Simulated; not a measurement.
# C2H9AlO: a spread of methods and bases

How do the results and run time of C2H9AlO respond when the settings are drawn wide?

Computed with an electronic-structure code, Gaussian basis. Level: the settings change from run to run.

### Step 1. The relaxed structure

The geometry comes from an earlier relaxation with PBE0-D4 in a triple-zeta def2 set; it is a stationary point, not always the lowest conformer.

SMILES `[CH3][AlH-]([CH3])[OH2+]`, 13 atoms, charge 0, spin multiplicity 1.

Atoms are counted from 1 here; the program's logs count them from 0.

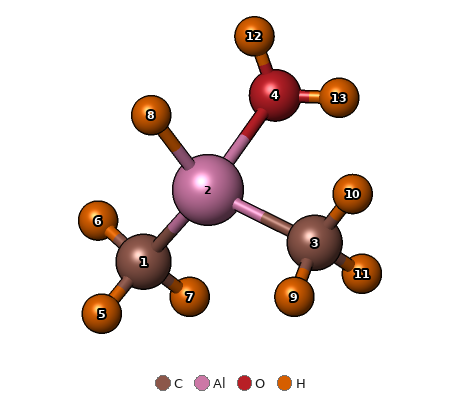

The geometry (carbon brown, aluminium pink, oxygen red, hydrogen orange); atoms are numbered from 1 in the order of the file.

As a file:

```xyz
13
charge 0, multiplicity 1
C    -1.1530    1.3327   -0.7918
Al   -0.4509   -0.3468   -0.0575
C     1.3228   -0.9798   -0.6520
O     0.0790    0.1540    1.8567
H    -1.5200    1.1904   -1.8145
H    -1.9932    1.7228   -0.2086
H    -0.3904    2.1172   -0.8371
H    -1.5136   -1.4613    0.4220
H     1.2812   -1.3239   -1.6915
H     1.7022   -1.8257   -0.0675
H     2.0828   -0.1894   -0.6278
H    -0.4358   -0.3864    2.4668
H     1.0097   -0.0382    2.0174
```

### Step 2. B3LYP5/aug-pcseg-2

Options: finite nuclei, relativity set to none.

File in.yaml:

```yaml
crystal:
  periodic: [false, false, false]
  atoms:
    - {symbol: C, position_ang: [-1.153048, 1.332657, -0.791825]}
    - {symbol: Al, position_ang: [-0.450910, -0.346814, -0.057467]}
    - {symbol: C, position_ang: [1.322756, -0.979841, -0.651969]}
    - {symbol: O, position_ang: [0.079012, 0.153951, 1.856749]}
    - {symbol: H, position_ang: [-1.520006, 1.190408, -1.814545]}
    - {symbol: H, position_ang: [-1.993216, 1.722815, -0.208619]}
    - {symbol: H, position_ang: [-0.390352, 2.117173, -0.837100]}
    - {symbol: H, position_ang: [-1.513642, -1.461263, 0.422014]}
    - {symbol: H, position_ang: [1.281227, -1.323914, -1.691485]}
    - {symbol: H, position_ang: [1.702151, -1.825749, -0.067464]}
    - {symbol: H, position_ang: [2.082766, -0.189432, -0.627782]}
    - {symbol: H, position_ang: [-0.435830, -0.386406, 2.466792]}
    - {symbol: H, position_ang: [1.009691, -0.038183, 2.017401]}
basis:
  gaussian: {orbitals: aug-pcseg-2, nuclear_model: gaussian}
hamiltonian: {xc: {name: B3LYP5}, pseudopotentials: {relativity: none}}
output: {forces: true}
```

Command:

```
dft run in.yaml --threads 2 --pin off --events-out ev --progress --plain --max-ram 32768MiB --backend cuda --devices 0, --max-vram 18GiB
```

The log of the run, shortened:

```text
Functional definition: B3LYP5
  name "B3LYP5"
  cite "Stephens, Devlin, Chabalowski & Frisch, J. Phys. Chem. 98, 11623 (1994) doi:10.1021/j100096a001"
  cite "Becke, Phys. Rev. A 38, 3098 (1988) doi:10.1103/PhysRevA.38.3098"
  cite "Lee, Yang & Parr, Phys. Rev. B 37, 785 (1988) doi:10.1103/PhysRevB.37.785"
  cite "Vosko, Wilk & Nusair, Can. J. Phys. 58, 1200 (1980) doi:10.1139/p80-159"
[...]
1498 factors; their error is unknown
[...]
mean field -10864.68357968 eV, -399.2697572063 hartree, gradient 1.8e-5 eV, S^2 0.000000; 0 other end points of the search recorded, 0 dependent functions left out
[...]
reference -10864.68394374 eV, -399.2697705852 hartree; 21, 21 occupied and 374, 374 virtual orbitals, 1498 factors
Total energy: -10864.68394374 eV, -399.2697705852 hartree
Atom 0 at    -1.153048     1.332657    -0.791825 Å, force    -0.047020     0.072473    -0.046176 eV/Å
Atom 1 at    -0.450910    -0.346814    -0.057467 Å, force    -0.104247    -0.093745    -0.018490 eV/Å
Atom 2 at     1.322756    -0.979841    -0.651969 Å, force     0.074255    -0.044814    -0.056859 eV/Å
Atom 3 at     0.079012     0.153951     1.856749 Å, force     0.006805    -0.002395     0.022760 eV/Å
Atom 4 at    -1.520006     1.190408    -1.814545 Å, force     0.006175     0.020296     0.030357 eV/Å
Atom 5 at    -1.993216     1.722815    -0.208619 Å, force     0.024998     0.001068    -0.027472 eV/Å
Atom 6 at    -0.390352     2.117173    -0.837100 Å, force    -0.034937    -0.013692    -0.003324 eV/Å
Atom 7 at    -1.513642    -1.461263     0.422014 Å, force     0.043852     0.050673    -0.024993 eV/Å
Atom 8 at     1.281227    -1.323914    -1.691485 Å, force     0.016362     0.005976     0.031485 eV/Å
Atom 9 at     1.702151    -1.825749    -0.067464 Å, force     0.001441     0.027950    -0.023165 eV/Å
Atom 10 at     2.082766    -0.189432    -0.627782 Å, force    -0.012933    -0.034105     0.000413 eV/Å
Atom 11 at    -0.435830    -0.386406     2.466792 Å, force    -0.017271    -0.005425     0.063620 eV/Å
Atom 12 at     1.009691    -0.038183     2.017401 Å, force     0.042520     0.015739     0.051845 eV/Å
Dipole moment:     0.343207    -0.001805     0.755812 e Å
```

It took 19 s on 1 × H100 (card shared with other runs) with 2 threads of AMD EPYC 7R13, shared host; peak host memory 0.93 GiB.

Largest force 0.141 eV/Å, dipole 3.99 D.

### Step 3. CAM-B3LYP/6-31G

Set apart from the defaults: atoms shaken by 0.15 Å.

File in.yaml:

```yaml
crystal:
  periodic: [false, false, false]
  atoms:
    - {symbol: C, position_ang: [-1.032850, 1.194400, -0.726686]}
    - {symbol: Al, position_ang: [-0.301812, -0.360994, -0.040951]}
    - {symbol: C, position_ang: [1.534657, -1.052902, -0.730929]}
    - {symbol: O, position_ang: [-0.166395, 0.278103, 1.709240]}
    - {symbol: H, position_ang: [-1.396983, 1.227482, -1.783141]}
    - {symbol: H, position_ang: [-2.046334, 1.600744, -0.289871]}
    - {symbol: H, position_ang: [-0.282712, 2.231668, -0.847021]}
    - {symbol: H, position_ang: [-1.349494, -1.365228, 0.531860]}
    - {symbol: H, position_ang: [1.281753, -1.184847, -1.801903]}
    - {symbol: H, position_ang: [1.850589, -1.740199, -0.294569]}
    - {symbol: H, position_ang: [2.209809, -0.098942, -0.569618]}
    - {symbol: H, position_ang: [-0.307538, -0.298135, 2.408778]}
    - {symbol: H, position_ang: [1.018913, 0.140656, 2.164734]}
basis:
  gaussian: {orbitals: 6-31G}
hamiltonian: {xc: {name: CAM-B3LYP}}
output: {forces: true}
```

Command:

```
dft run in.yaml --threads 2 --pin off --events-out ev --progress --plain --max-ram 32768MiB --backend cpu
```

The log of the run, shortened:

```text
Functional definition: CAM-B3LYP
  name "CAM-B3LYP"
  cite "Yanai, Tew & Handy, Chem. Phys. Lett. 393, 51 (2004) doi:10.1016/j.cplett.2004.06.011"
  cite "Iikura, Tsuneda, Yanai & Hirao, J. Chem. Phys. 115, 3540 (2001) doi:10.1063/1.1383587"
  cite "Becke, Phys. Rev. A 38, 3098 (1988) doi:10.1103/PhysRevA.38.3098"
  cite "Lee, Yang & Parr, Phys. Rev. B 37, 785 (1988) doi:10.1103/PhysRevB.37.785"
  cite "Vosko, Wilk & Nusair, Can. J. Phys. 58, 1200 (1980) doi:10.1139/p80-159"
[...]
  # Exact exchange under (alpha + beta erf(omega r))/r, Becke's under what is left of 1/r.
[...]
755 factors; integrals over basis functions are off by at most 2.7e-4 eV
349 factors; integrals over basis functions are off by at most 8.0e-6 eV
[...]
mean field -10856.76461696 eV, -398.9787406939 hartree, gradient 1.9e-5 eV, S^2 0.000000; 0 other end points of the search recorded, 0 dependent functions left out
[...]
Atom 3 at    -0.166395     0.278103     1.709240 Å, force     7.643532     1.399274     2.170932 eV/Å
Atom 4 at    -1.396983     1.227482    -1.783141 Å, force     0.501883    -0.785614     0.075746 eV/Å
Atom 5 at    -2.046334     1.600744    -0.289871 Å, force     2.062046    -0.761805     0.148061 eV/Å
Atom 6 at    -0.282712     2.231668    -0.847021 Å, force    -1.868177    -2.896599     0.923441 eV/Å
Atom 7 at    -1.349494    -1.365228     0.531860 Å, force    -0.658086    -0.983248     0.030948 eV/Å
Atom 8 at     1.281753    -1.184847    -1.801903 Å, force     0.780879    -0.128666     0.446040 eV/Å
Atom 9 at     1.850589    -1.740199    -0.294569 Å, force     5.471728   -11.841401     6.865393 eV/Å
Atom 10 at     2.209809    -0.098942    -0.569618 Å, force    -0.930348    -1.883001    -0.722810 eV/Å
Atom 11 at    -0.307538    -0.298135     2.408778 Å, force    -3.134733    -2.570259     2.636045 eV/Å
Atom 12 at     1.018913     0.140656     2.164734 Å, force    -3.615683     1.771377    -2.646672 eV/Å
Dipole moment:     0.407504    -0.009997     0.867554 e Å
```

Run time: 2.1 s. Hardware: 2 threads of AMD EPYC 7R13, shared host.

Largest force 16.774 eV/Å, dipole 4.60 D.

### Step 4. SPW92/ANO-RCC-VTZP

This run has a grid of angular degree 11.

File in.yaml:

```yaml
crystal:
  periodic: [false, false, false]
  atoms:
    - {symbol: C, position_ang: [-1.153048, 1.332657, -0.791825]}
    - {symbol: Al, position_ang: [-0.450910, -0.346814, -0.057467]}
    - {symbol: C, position_ang: [1.322756, -0.979841, -0.651969]}
    - {symbol: O, position_ang: [0.079012, 0.153951, 1.856749]}
    - {symbol: H, position_ang: [-1.520006, 1.190408, -1.814545]}
    - {symbol: H, position_ang: [-1.993216, 1.722815, -0.208619]}
    - {symbol: H, position_ang: [-0.390352, 2.117173, -0.837100]}
    - {symbol: H, position_ang: [-1.513642, -1.461263, 0.422014]}
    - {symbol: H, position_ang: [1.281227, -1.323914, -1.691485]}
    - {symbol: H, position_ang: [1.702151, -1.825749, -0.067464]}
    - {symbol: H, position_ang: [2.082766, -0.189432, -0.627782]}
    - {symbol: H, position_ang: [-0.435830, -0.386406, 2.466792]}
    - {symbol: H, position_ang: [1.009691, -0.038183, 2.017401]}
basis:
  gaussian: {orbitals: ANO-RCC-VTZP, final_grid: {core_spheres: 5, valence_spheres: 4, degree: 11}}
hamiltonian: {xc: {name: SPW92}}
output: {forces: true}
```

Same command.

The log of the run, shortened:

```text
Functional definition: SPW92
  name "SPW92"
  cite "Dirac, Proc. Camb. Phil. Soc. 26, 376 (1930) doi:10.1017/S0305004100016108"
  cite "Slater, Phys. Rev. 81, 385 (1951) doi:10.1103/PhysRev.81.385"
  cite "Perdew & Wang, Phys. Rev. B 45, 13244 (1992) doi:10.1103/PhysRevB.45.13244"
[...]
1540 factors; their error is unknown
[...]
mean field -10816.71318611 eV, -397.5068777581 hartree, gradient 4.2e-5 eV, S^2 0.000000; 0 other end points of the search recorded, 0 dependent functions left out
[...]
reference -10816.71329193 eV, -397.5068816469 hartree; 21, 21 occupied and 229, 229 virtual orbitals, 1540 factors
Total energy: -10816.71329193 eV, -397.5068816469 hartree
Relativity: scalar
Atom 0 at    -1.153048     1.332657    -0.791825 Å, force     0.251156    -0.605317     0.195964 eV/Å
Atom 1 at    -0.450910    -0.346814    -0.057467 Å, force     0.201585     0.244979    -0.123110 eV/Å
[...]
Atom 3 at     0.079012     0.153951     1.856749 Å, force    -0.260793     0.319539    -0.628404 eV/Å
Atom 4 at    -1.520006     1.190408    -1.814545 Å, force    -0.116366    -0.027949    -0.224600 eV/Å
Atom 5 at    -1.993216     1.722815    -0.208619 Å, force    -0.190902     0.144398     0.171410 eV/Å
Atom 6 at    -0.390352     2.117173    -0.837100 Å, force     0.154699     0.275648    -0.013482 eV/Å
Atom 7 at    -1.513642    -1.461263     0.422014 Å, force    -0.049869    -0.026864     0.069874 eV/Å
Atom 8 at     1.281227    -1.323914    -1.691485 Å, force    -0.028634    -0.044866    -0.239118 eV/Å
Atom 9 at     1.702151    -1.825749    -0.067464 Å, force     0.070434    -0.181766     0.094479 eV/Å
Atom 10 at     2.082766    -0.189432    -0.627782 Å, force     0.183448     0.267698    -0.019766 eV/Å
Atom 11 at    -0.435830    -0.386406     2.466792 Å, force    -0.431868    -0.321418     0.322158 eV/Å
Atom 12 at     1.009691    -0.038183     2.017401 Å, force     0.636030    -0.039407     0.155804 eV/Å
Dipole moment:     0.348101     0.000570     0.727249 e Å
```

It took 6.5 s on 2 threads of AMD EPYC 7R13, shared host; peak memory 0.46 GiB.

Largest force 0.752 eV/Å, dipole 3.87 D.

### Step 5. wB97X-V/def2-TZVPP

This run has coordinates scaled by 1.25, density fitting with cc-pVTZ-jkfit.

File in.yaml:

```yaml
crystal:
  periodic: [false, false, false]
  atoms:
    - {symbol: C, position_ang: [-1.441309, 1.665821, -0.989782]}
    - {symbol: Al, position_ang: [-0.563637, -0.433518, -0.071834]}
    - {symbol: C, position_ang: [1.653445, -1.224801, -0.814961]}
    - {symbol: O, position_ang: [0.098765, 0.192439, 2.320937]}
    - {symbol: H, position_ang: [-1.900007, 1.488010, -2.268181]}
    - {symbol: H, position_ang: [-2.491520, 2.153518, -0.260774]}
    - {symbol: H, position_ang: [-0.487940, 2.646466, -1.046374]}
    - {symbol: H, position_ang: [-1.892053, -1.826578, 0.527517]}
    - {symbol: H, position_ang: [1.601533, -1.654893, -2.114356]}
    - {symbol: H, position_ang: [2.127689, -2.282186, -0.084330]}
    - {symbol: H, position_ang: [2.603458, -0.236790, -0.784728]}
    - {symbol: H, position_ang: [-0.544788, -0.483008, 3.083490]}
    - {symbol: H, position_ang: [1.262113, -0.047729, 2.521751]}
basis:
  gaussian: {orbitals: def2-TZVPP, fitting: {mean_field: cc-pVTZ-jkfit}}
hamiltonian: {xc: {name: wB97X-V}}
```

Launched as before.

The log of the run, shortened:

```text
Functional definition: wB97X-V
  name "wB97X-V"
  cite "Mardirossian & Head-Gordon, Phys. Chem. Chem. Phys. 16, 9904 (2014) doi:10.1039/C3CP54374A"
  cite "Becke, J. Chem. Phys. 107, 8554 (1997) doi:10.1063/1.475007"
  cite "Vydrov & Van Voorhis, J. Chem. Phys. 133, 244103 (2010) doi:10.1063/1.3521275"
[...]
      + integral(e_c_pw_opposite_spin*poly(b97_u_opposite, cos0, cos1)) + vv10(b, c)
628 factors; integrals over basis functions are off by at most 8.1e-1 eV
628 factors; integrals over basis functions are off by at most 6.4e-7 eV
[...]
mean field -10855.56898520 eV, -398.9348020372 hartree, gradient 7.2e-5 eV, S^2 0.000000; 0 other end points of the search recorded, 0 dependent functions left out
reference -10855.56898250 eV, -398.9348019378 hartree; 21, 21 occupied and 240, 240 virtual orbitals, 628 factors
Total energy: -10855.56898250 eV, -398.9348019378 hartree
```

Wall time 8.5 s (2 threads of AMD EPYC 7R13, shared host); peak memory 0.69 GiB.

### Step 6. r2SCANh/x2c-TZVPPall

Options: charge +1, multiplicity 2, D3(BJ) dispersion.

File in.yaml:

```yaml
crystal:
  periodic: [false, false, false]
  atoms:
    - {symbol: C, position_ang: [-1.153048, 1.332657, -0.791825]}
    - {symbol: Al, position_ang: [-0.450910, -0.346814, -0.057467]}
    - {symbol: C, position_ang: [1.322756, -0.979841, -0.651969]}
    - {symbol: O, position_ang: [0.079012, 0.153951, 1.856749]}
    - {symbol: H, position_ang: [-1.520006, 1.190408, -1.814545]}
    - {symbol: H, position_ang: [-1.993216, 1.722815, -0.208619]}
    - {symbol: H, position_ang: [-0.390352, 2.117173, -0.837100]}
    - {symbol: H, position_ang: [-1.513642, -1.461263, 0.422014]}
    - {symbol: H, position_ang: [1.281227, -1.323914, -1.691485]}
    - {symbol: H, position_ang: [1.702151, -1.825749, -0.067464]}
    - {symbol: H, position_ang: [2.082766, -0.189432, -0.627782]}
    - {symbol: H, position_ang: [-0.435830, -0.386406, 2.466792]}
    - {symbol: H, position_ang: [1.009691, -0.038183, 2.017401]}
basis:
  gaussian: {orbitals: x2c-TZVPPall}
total_charge: 1
magnetization: {spin_polarized: true, initial_magnetization: 1}
hamiltonian: {xc: {name: r2SCANh}, dispersion: d3bj}
output: {forces: true}
```

Same command.

The log of the run, shortened:

```text
Warning: the engine holds no damping parameters fitted to this dispersion correction and functional, so the run takes those fitted to r2scanh beside the three-body term, which d3bj leaves out (hamiltonian.dispersion, under Limitations)
Functional definition: r2SCANh
  name "r2SCANh"
  cite "Bursch, Neugebauer, Ehlert & Grimme, J. Chem. Phys. 156, 134105 (2022) doi:10.1063/5.0086040"
  cite "Furness, Kaplan, Ning, Perdew & Sun, J. Phys. Chem. Lett. 11, 8208 (2020) doi:10.1021/acs.jpclett.0c02405"
  cite "Furness, Kaplan, Ning, Perdew & Sun, J. Phys. Chem. Lett. 11, 9248 (2020) doi:10.1021/acs.jpclett.0c03077"
  parent r2scan
[...]
1309 factors; their error is unknown
[...]
mean field -10869.47697196 eV, -399.4459111236 hartree, gradient 1.3e-5 eV, S^2 0.760843; 3 other end points of the search recorded, 0 dependent functions left out
[...]
reference -10869.47698648 eV, -399.4459116569 hartree; 21, 20 occupied and 240, 241 virtual orbitals, 1309 factors
[...]
Atom 2 at     1.322756    -0.979841    -0.651969 Å, force     1.516593     0.410418    -1.101406 eV/Å
Atom 3 at     0.079012     0.153951     1.856749 Å, force    -0.122308    -0.346947    -0.927539 eV/Å
Atom 4 at    -1.520006     1.190408    -1.814545 Å, force     0.239460    -0.677489     0.123212 eV/Å
Atom 5 at    -1.993216     1.722815    -0.208619 Å, force     0.143452    -0.773051     0.574607 eV/Å
Atom 6 at    -0.390352     2.117173    -0.837100 Å, force     0.387278    -0.523055     0.270525 eV/Å
Atom 7 at    -1.513642    -1.461263     0.422014 Å, force    -0.088976     0.501402    -0.270139 eV/Å
Atom 8 at     1.281227    -1.323914    -1.691485 Å, force    -0.356831     0.174440     0.054050 eV/Å
Atom 9 at     1.702151    -1.825749    -0.067464 Å, force    -0.661163     0.093443     0.449687 eV/Å
Atom 10 at     2.082766    -0.189432    -0.627782 Å, force    -0.218706    -0.015726     0.033297 eV/Å
Atom 11 at    -0.435830    -0.386406     2.466792 Å, force     0.001539     0.068602     0.210766 eV/Å
Atom 12 at     1.009691    -0.038183     2.017401 Å, force     0.043569     0.137965     0.244536 eV/Å
Dipole moment:     0.160261     0.164306     0.247049 e Å
```

Wall time 32 s (2 threads of AMD EPYC 7R13, shared host); peak memory 0.91 GiB.

Largest force 3.344 eV/Å, ⟨S²⟩ 0.761.

### Step 7. wB97M-V/def2-TZVP

Edit in.yaml of step 6 so:

```diff
@@ -17,6 +17,4 @@
 basis:
-  gaussian: {orbitals: x2c-TZVPPall}
-total_charge: 1
-magnetization: {spin_polarized: true, initial_magnetization: 1}
-hamiltonian: {xc: {name: r2SCANh}, dispersion: d3bj}
+  gaussian: {orbitals: def2-TZVP}
+hamiltonian: {xc: {name: wB97M-V}}
 output: {forces: true}
```

Same command.

The log of the run, shortened:

```text
Functional definition: wB97M-V
  name "wB97M-V"
  cite "Mardirossian & Head-Gordon, J. Chem. Phys. 144, 214110 (2016) doi:10.1063/1.4952647"
  cite "Becke, J. Chem. Phys. 107, 8554 (1997) doi:10.1063/1.475007"
  cite "Vydrov & Van Voorhis, J. Chem. Phys. 133, 244103 (2010) doi:10.1063/1.3521275"
  # Of w^i u^j: cxij and so on, Table III.
[...]
  gx(w, u) = 1 - cx + cx01*u + cx10*w
  gss(w, u) = css00 + css04*u^4 + css10*w + css20*w^2 + css43*w^4*u^3
  gos(w, u) = cos00 + cos10*w + (cos20 + cos21*u)*w^2 + (cos60 + cos61*u)*w^6
[...]
      + integral(e_c_pw_mod_opposite_spin*gos(b97_w_opposite, b97_u_opposite)) + vv10(b, c)
1166 factors; their error is unknown
357 factors; integrals over basis functions are off by at most 1.1e-5 eV
[...]
Atom 3 at     0.079012     0.153951     1.856749 Å, force    -0.021445     0.048228    -0.048387 eV/Å
Atom 4 at    -1.520006     1.190408    -1.814545 Å, force     0.014644     0.010620     0.042522 eV/Å
Atom 5 at    -1.993216     1.722815    -0.208619 Å, force     0.037255    -0.016313    -0.024663 eV/Å
Atom 6 at    -0.390352     2.117173    -0.837100 Å, force    -0.032291    -0.031269     0.001982 eV/Å
Atom 7 at    -1.513642    -1.461263     0.422014 Å, force     0.070137     0.073188    -0.026732 eV/Å
Atom 8 at     1.281227    -1.323914    -1.691485 Å, force     0.005533     0.015041     0.047272 eV/Å
Atom 9 at     1.702151    -1.825749    -0.067464 Å, force    -0.014019     0.035382    -0.021270 eV/Å
Atom 10 at     2.082766    -0.189432    -0.627782 Å, force    -0.028201    -0.031375     0.002167 eV/Å
Atom 11 at    -0.435830    -0.386406     2.466792 Å, force    -0.050881    -0.040197     0.064408 eV/Å
Atom 12 at     1.009691    -0.038183     2.017401 Å, force     0.088492    -0.004986     0.020057 eV/Å
Dipole moment:     0.357085    -0.004464     0.776278 e Å
```

Run time: 11 s. Hardware: 2 threads of AMD EPYC 7R13, shared host; peak memory 0.59 GiB.

Largest force 0.105 eV/Å, dipole 4.10 D.

### Step 8. CAM-B3LYP/def2-TZVPD

This run has charge +1, multiplicity 2, coordinates scaled by 1.25.

File in.yaml:

```yaml
crystal:
  periodic: [false, false, false]
  atoms:
    - {symbol: C, position_ang: [-1.441309, 1.665821, -0.989782]}
    - {symbol: Al, position_ang: [-0.563637, -0.433518, -0.071834]}
    - {symbol: C, position_ang: [1.653445, -1.224801, -0.814961]}
    - {symbol: O, position_ang: [0.098765, 0.192439, 2.320937]}
    - {symbol: H, position_ang: [-1.900007, 1.488010, -2.268181]}
    - {symbol: H, position_ang: [-2.491520, 2.153518, -0.260774]}
    - {symbol: H, position_ang: [-0.487940, 2.646466, -1.046374]}
    - {symbol: H, position_ang: [-1.892053, -1.826578, 0.527517]}
    - {symbol: H, position_ang: [1.601533, -1.654893, -2.114356]}
    - {symbol: H, position_ang: [2.127689, -2.282186, -0.084330]}
    - {symbol: H, position_ang: [2.603458, -0.236790, -0.784728]}
    - {symbol: H, position_ang: [-0.544788, -0.483008, 3.083490]}
    - {symbol: H, position_ang: [1.262113, -0.047729, 2.521751]}
basis:
  gaussian: {orbitals: def2-TZVPD}
total_charge: 1
magnetization: {spin_polarized: true, initial_magnetization: 1}
hamiltonian: {xc: {name: CAM-B3LYP}}
output: {forces: true}
```

Same command.

The log of the run, shortened:

```text
Functional definition: CAM-B3LYP
  name "CAM-B3LYP"
  cite "Yanai, Tew & Handy, Chem. Phys. Lett. 393, 51 (2004) doi:10.1016/j.cplett.2004.06.011"
  cite "Iikura, Tsuneda, Yanai & Hirao, J. Chem. Phys. 115, 3540 (2001) doi:10.1063/1.1383587"
  cite "Becke, Phys. Rev. A 38, 3098 (1988) doi:10.1103/PhysRevA.38.3098"
  cite "Lee, Yang & Parr, Phys. Rev. B 37, 785 (1988) doi:10.1103/PhysRevB.37.785"
  cite "Vosko, Wilk & Nusair, Can. J. Phys. 58, 1200 (1980) doi:10.1139/p80-159"
[...]
  # Exact exchange under (alpha + beta erf(omega r))/r, Becke's under what is left of 1/r.
[...]
1264 factors; their error is unknown
622 factors; integrals over basis functions are off by at most 1.6e-5 eV
[...]
mean field -10847.44710991 eV, -398.6363286253 hartree, gradient 2.0e-5 eV, S^2 0.843698; 2 other end points of the search recorded, 0 dependent functions left out
[...]
Atom 3 at     0.098765     0.192439     2.320937 Å, force     2.008394    -4.191070     2.907085 eV/Å
Atom 4 at    -1.900007     1.488010    -2.268181 Å, force     1.679002     0.121112     4.294340 eV/Å
Atom 5 at    -2.491520     2.153518    -0.260774 Å, force     3.566067    -2.102359    -2.012632 eV/Å
Atom 6 at    -0.487940     2.646466    -1.046374 Å, force    -2.970862    -3.549217     0.348619 eV/Å
Atom 7 at    -1.892053    -1.826578     0.527517 Å, force     1.854780     1.998116    -0.857845 eV/Å
Atom 8 at     1.601533    -1.654893    -2.114356 Å, force    -0.267663     1.550907     4.331167 eV/Å
Atom 9 at     2.127689    -2.282186    -0.084330 Å, force    -2.073936     3.553967    -2.064678 eV/Å
Atom 10 at     2.603458    -0.236790    -0.784728 Å, force    -3.434851    -3.101799     0.040824 eV/Å
Atom 11 at    -0.544788    -0.483008     3.083490 Å, force     3.353952     3.025380    -3.451127 eV/Å
Atom 12 at     1.262113    -0.047729     2.521751 Å, force    -5.618124     0.921238    -0.598987 eV/Å
Dipole moment:     0.285450    -0.018496     0.074046 e Å
```

Run time: 25 s. Hardware: 2 threads of AMD EPYC 7R13, shared host; peak memory 0.97 GiB.

Largest force 5.725 eV/Å, ⟨S²⟩ 0.844.

(Continued in part 2 of 2.)
